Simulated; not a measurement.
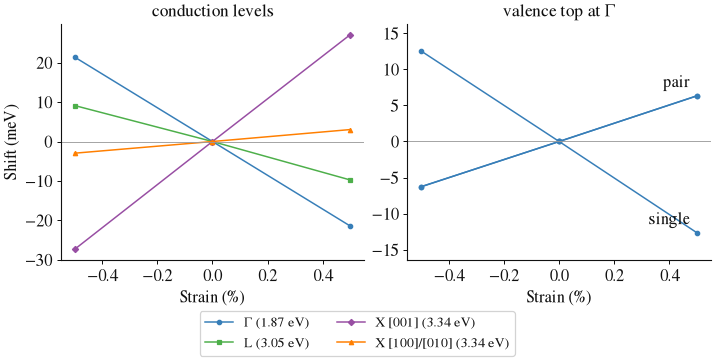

Shifts of the lowest conduction level at the points named, against the centre of the valence top at Γ (unstrained energies in the legend), and the splitting of that top about its centre. Directions are on the cubic axes.

System: zincblende ZnSe, space group F-43m (No. 216), 2 atoms in the primitive cell, in a cell relaxed beforehand; cubic a = 5.666 Å. Here the cell is stretched along z by ±0.5 %, with x and y held, and the atoms are carried along without relaxing. r2SCAN, built-in PAW set, no spin polarisation, no spin-orbit coupling, 8×8×8 k mesh, 500 eV cutoff, fixed occupations.

Question: How fast does each conduction level move?

Answer: For each 1 % of strain: −43 meV at Γ, −19 meV at L, +54 meV at X [001] and +6 meV at X [100]/[010].

Question: What shear deformation potential follows for the X levels?

Answer: For the X levels E[001] − E[100] = Ξu (εzz − εxx), and the splitting is +48 meV for 1 %, so Ξu = 4.8 eV.

Question: How does the valence top split?

Answer: The threefold valence top splits at 38 meV for each 1 % of strain; under tension the single level lies below the pair. With E(single) − E(pair) = 3b (εzz − εxx), b = −1.26 eV.

Spin-orbit coupling is left out, which matters for Se. The PAW data sets were made with another functional. LDA, GGA and most meta-GGA functionals understate gaps. Spin-orbit coupling, left out here, splits this threefold top even without strain.

Timing: 3 timed runs behind this (inputs of 2 atoms) took 7.7 to 14 s of wall time each, on one thread of Arm Neoverse V1. Launch command: `dft run input.yaml --threads 1 --pin off --max-ram 3072MiB --backend cpu --events-out ev --progress --plain --runs-dir out`. The hosts were shared, so the times are rough. The program was a development build.
